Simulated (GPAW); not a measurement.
## BaTiO3: convergence and level of theory in optics

Settings are changed, step by step, from a base run on BaTiO3. The cell comes from an older database entry, whose edges can differ from later determinations, mostly by under a per cent.

Main program and level: GPAW 26.7.0; DFT, PBE, plane-wave PAW (GPAW data sets), scalar-relativistic, RPA, optical limit.

The database entry behind the starting cell differs from later determinations by our own check (c/a about 0.6 % short), so it need not match the best structure at ambient conditions.

### 1. Set-up

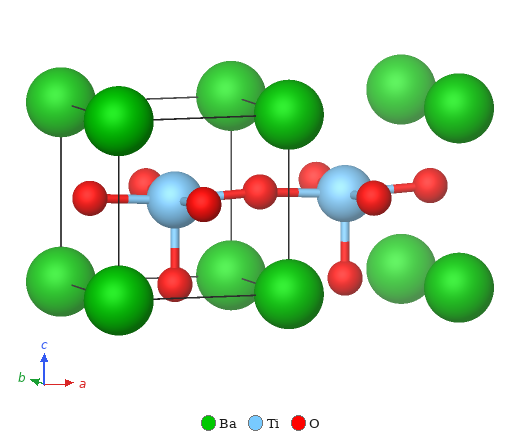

Start, viewed slightly off an axis; barium green, titanium blue, oxygen red. 2×1×1 cells are drawn. Some periodic images of atoms are drawn too.

As a file:

```cif
data_structure
_symmetry_space_group_name_H-M 'P 1'
_symmetry_Int_Tables_number 1
_cell_length_a 3.9998
_cell_length_b 3.9998
_cell_length_c 4.0180
_cell_angle_alpha 90.000
_cell_angle_beta 90.000
_cell_angle_gamma 90.000
_cell_volume 64.28
loop_
_atom_site_label
_atom_site_type_symbol
_atom_site_fract_x
_atom_site_fract_y
_atom_site_fract_z
_atom_site_occupancy
Ba1 Ba 0.00000 0.00000 0.00000 1
Ti2 Ti 0.50000 0.50000 0.49000 1
O3 O 0.00000 0.50000 0.51700 1
O4 O 0.50000 0.00000 0.51700 1
O5 O 0.50000 0.50000 0.01900 1
```

### 2. Bands for the response

At the fixed density, many empty bands are solved on the mesh of the response, since the spectrum sums over them.

This step: DFT, PBE, plane-wave PAW (GPAW data sets), scalar-relativistic, bands at fixed density (GPAW 26.7.0).

nscf.py reads:

```python
from ase.dft.bandgap import bandgap
from gpaw import GPAW, FermiDirac

calc = GPAW('gs.gpw').fixed_density(kpts={'size': (8, 8, 8), 'gamma': True}, nbands=62, convergence={'bands': 56},
                                    occupations=FermiDirac(0.001), txt='nscf.txt')
print('gap (eV)', bandgap(calc, output=None)[0])
print('direct gap (eV)', bandgap(calc, direct=True, output=None)[0])
print('top band over the Fermi level (eV)', min(calc.get_eigenvalues(kpt=k)[55] for k in range(len(calc.get_ibz_k_points()))) - calc.get_fermi_level())
calc.write('full.gpw', mode='all')
```

Started as:

```console
OMP_NUM_THREADS=1 python nscf.py
```

Numbers of over 12 decimals in the logs are rounded to 6 here.

What it wrote:

```text
Diagonalizing LCAO Hamiltonian
Converting LCAO to pw mode
convergence criteria:
- Maximum integral of absolute [eigenst]ate change: 4e-08 eV^2 / valence electron
maximum number of iterations: 150

SCF iterations
|iter     |      energy | eigst |  dens |
|iter:   1||             | +3.39 |       |
|iter:   2||             | +2.21 |       |
|iter:   3||             | +0.97 |       |
[...]
|iter:  12||             | -6.89 |       |
|iter:  13||             | -7.30 |       |
|iter:  14||             | -7.62c|       |
SCF steps: 14
  __  _  _
 | _ |_)|_||  |
 |__||  | ||/\| - 26.7.0

Versions:
  Python: 3.12.14
  ASE:    3.29.0
  Numpy:  2.5.5
  Scipy:  1.18.1
  Libxc:  7.0.0

Input parameters:
  mode=PW(ecut=550.0),
  convergence={'bands': 56},
  gpts=array([24, 24, 24]),
  kpts=MonkhorstPack(size=(8, 8, 8), gamma=True),
  maxiter=150,
  nbands=62,
  occupations=Occupations(name='fermi-dirac', width=0.001, fixmagmom=False),
  parallel={},
  xc=XC(name='PBE')

--- standard output ---
gap (eV) 1.810415
direct gap (eV) 2.082815
top band over the Fermi level (eV) 29.400415
```

Wall time 3 min (1 thread of Arm Neoverse V2, shared host); peak memory 0.35 GiB.

Read-outs, printed or worked out from the files:

| Item | Value |
| --- | --- |
| gap on the k-mesh | 1.810 eV |
| direct gap on the mesh | 2.083 eV |

### 3. Dielectric function, RPA

Transitions between filled and empty bands, summed over the zone, give the optical response, so mesh, band count and broadening shape it.

The induced potential is part of this response.

This step: DFT, PBE, plane-wave PAW (GPAW data sets), scalar-relativistic, RPA, optical limit (GPAW 26.7.0).

df.py reads:

```python
from gpaw.response.df import DielectricFunction

df = DielectricFunction('full.gpw', frequencies={'type': 'nonlinear', 'domega0': 0.03, 'omega2': 8},
                        ecut=70,
                        eta=0.12,
                        nbands=56,
                        txt='df.txt')
for direction in ['x', 'z']:
    df.get_dielectric_function(xc='RPA', direction=direction, filename=f'df_{direction}.csv')
```

Started as:

```console
OMP_NUM_THREADS=1 python df.py
```

What it wrote:

```text
Using integrator: PointIntegrator
NonLinearFrequencyDescriptor(from 0.000 to 90.926 eV, 532 points)
Nonperiodic BCs:  [False False False]
Using integrator: PointIntegrator
NonLinearFrequencyDescriptor(from 0.000 to 90.926 eV, 532 points)
Nonperiodic BCs:  [False False False]

Calculating chi0 body with:
    Ground state adapter containing:
    Number of spins: 1
    Number of kpoints: 512
    Number of irreducible kpoints: 75
    Number of completely occupied states: 20
    Number of partially occupied states: 20

    Linear response parametrization:
    q_c: [0.0, 0.0, 0.0]
[...]
Calculating chi0 optical extensions with:
    Ground state adapter containing:
    Number of spins: 1
    Number of kpoints: 512
    Number of irreducible kpoints: 75
    Number of completely occupied states: 20
    Number of partially occupied states: 20

    Linear response parametrization:
    Number of frequency points: 532
    Planewave cutoff: 70.0
    Number of bands: 56
    Number of planewaves: 81
    Broadening (eta): 0.12
Integrating chi0 head and wings.

Symmetries of q_c:
    Direct symmetries (Uq -> q): 8
    Indirect symmetries (TUq -> q): 8
In total 16 allowed symmetries.

75 groups of equivalent kpoints. 85.3515625% reduction.

Integral kind: spectral function wings
```

Elapsed: 31 s, on 1 thread; peak memory 0.46 GiB.

Read-outs, printed or worked out from the files:

* electronic dielectric constant ε∞, mean over x, y and z (by symmetry where fewer were run): 5.815
* main peak of Im epsilon, first axis: 4.087 eV

The Im ε has structure finer than the step of the table below, so its rows give means over 1 eV, whole bins alone (the curve runs from 0 to 14.0 eV). Peaks (eV: height): E ∥ x 4.1: 7.53, 7.2: 4.81, 9.0: 4.58; E ∥ z 4.1: 6.46, 7.2: 5.29, 9.1: 5.17.

Values under the direct gap are tails of Lorentzian lines. Table of Im ε by photon energy; means over each step:

| photon energy (eV) | E ∥ x | E ∥ z |
| --- | --- | --- |
| 1 | 0.0649 | 0.0447 |
| 2 | 0.522 | 0.215 |
| 3 | 3.23 | 1.88 |
| 4 | 6.25 | 5.45 |
| 5 | 3.81 | 4.21 |
| 6 | 2.93 | 3.25 |
| 7 | 4.11 | 4.38 |
| 8 | 3.82 | 4.24 |
| 9 | 4.26 | 4.54 |
| 10 | 3.71 | 3.72 |
| 11 | 2.82 | 2.76 |
| 12 | 1.82 | 1.82 |
| 13 | 0.924 | 0.925 |

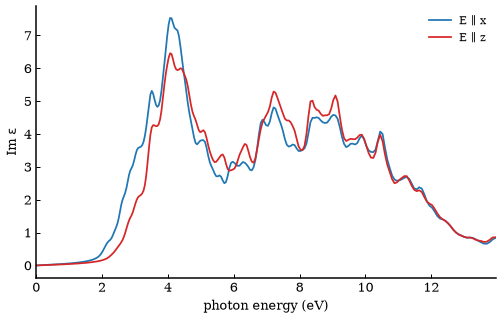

Im ε against photon energy.

### 4. ALDA kernel with scissors of 2 eV

The adiabatic LDA kernel adds short-range exchange and correlation to the response; in crystals it binds no excitons.

This step: DFT, PBE, plane-wave PAW (GPAW data sets), scalar-relativistic, linear-response TDDFT with the ALDA kernel, optical limit (GPAW 26.7.0).

df.py, as its differences from that of step 3:

```diff
@@ -6,4 +6,5 @@
                         nbands=56,
+                        eshift=2,
                         txt='df.txt')
 for direction in ['x', 'z']:
-    df.get_dielectric_function(xc='RPA', direction=direction, filename=f'df_{direction}.csv')
+    df.get_dielectric_function(xc='ALDA', direction=direction, filename=f'df_{direction}.csv')
```

Started as:

```console
OMP_NUM_THREADS=1 python df.py
```

What it wrote:

```text
Using integrator: PointIntegrator
NonLinearFrequencyDescriptor(from 0.000 to 90.926 eV, 532 points)
Nonperiodic BCs:  [False False False]
Using integrator: PointIntegrator
NonLinearFrequencyDescriptor(from 0.000 to 90.926 eV, 532 points)
Nonperiodic BCs:  [False False False]

Calculating chi0 body with:
    Ground state adapter containing:
    Number of spins: 1
    Number of kpoints: 512
    Number of irreducible kpoints: 75
    Number of completely occupied states: 20
    Number of partially occupied states: 20

    Linear response parametrization:
    q_c: [0.0, 0.0, 0.0]
[...]
Calculating chi0 optical extensions with:
    Ground state adapter containing:
    Number of spins: 1
    Number of kpoints: 512
    Number of irreducible kpoints: 75
    Number of completely occupied states: 20
    Number of partially occupied states: 20

    Linear response parametrization:
    Number of frequency points: 532
    Planewave cutoff: 70.0
    Number of bands: 56
    Number of planewaves: 81
    Broadening (eta): 0.12
Integrating chi0 head and wings.

Symmetries of q_c:
    Direct symmetries (Uq -> q): 8
    Indirect symmetries (TUq -> q): 8
In total 16 allowed symmetries.

75 groups of equivalent kpoints. 85.3515625% reduction.

Integral kind: spectral function wings
```

The job ended after 41 s (1 thread; peak memory 1.2 GiB).

This step gave:

```
electronic dielectric constant ε∞, mean over x, y and z (by symmetry where fewer were run) : 4.715
main peak of Im epsilon, first axis                                                        : 6.085 eV
```

The Im ε, E ∥ x has structure finer than the step of the table below, so its rows give means over 1 eV, whole bins alone (the curve runs from 0 to 14.0 eV). Peaks (eV: height): base run 4.1: 7.53, 7.2: 4.81, 9.0: 4.58; ALDA kernel with scissors of 2 eV 6.1: 7.77, 9.2: 4.89, 10.4: 4.66.

The runs together, line E ∥ x. The Im ε, E ∥ x by photon energy; means over each step:

| photon energy (eV) | base run | ALDA kernel with scissors of 2 eV |
| --- | --- | --- |
| 1 | 0.0649 | 0.0163 |
| 2 | 0.522 | 0.0394 |
| 3 | 3.23 | 0.0899 |
| 4 | 6.25 | 0.550 |
| 5 | 3.81 | 3.32 |
| 6 | 2.93 | 6.43 |
| 7 | 4.11 | 3.85 |
| 8 | 3.82 | 2.95 |
| 9 | 4.26 | 4.20 |
| 10 | 3.71 | 3.95 |
| 11 | 2.82 | 4.31 |
| 12 | 1.82 | 3.76 |
| 13 | 0.924 | 2.77 |

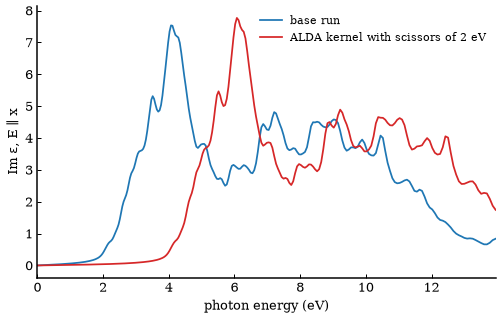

Im ε, E ∥ x against photon energy.

ε∞ goes from 5.81 to 4.71 and the main peak goes from 4.09 to 6.08 eV, at about the same cost with the bands' step included (this step alone took 41 s, against 31 s). Kernel and scissors change together here, so their effects are mixed.

### 5. Outcome

```json
{"electronic dielectric constant ε∞, mean over x, y and z (by symmetry where fewer were run) (RPA)": "5.81", "main peak of Im epsilon, first axis": "4.09 eV"}
```

In words: ε∞ moves in “ALDA kernel with scissors of 2 eV” (-19 %). On the mesh the gap is 1.81 eV and the least direct gap 2.08 eV, so on this mesh the band edges lie at different points. In the base spectrum excitons and phonon-assisted transitions are missing; PBE gaps are as a rule too small, which pulls the onset down and ε∞ up. Spin-orbit coupling is left out although heavy atoms are present. The sum runs over mesh points, so small or evenly spaced maxima can still be ripples of the mesh. In this version of GPAW the matrix elements of the optical limit are incomplete, which can lower ε − 1 by up to a tenth where first-row anions or d states rule, and shift it by more in d metals.

[Machine, clock and banner lines and Python warnings are left out of the logs.]

[Logs are printed without paths, hosts, clocks, repeated set-up lines and the standing remarks that a program may print on its own settings, such as how far it seeks lower states.]

[Hosts, paths, dates, database ids (printed as entryN), source tags and the programs' standing remarks are cut or masked in the printed files.]
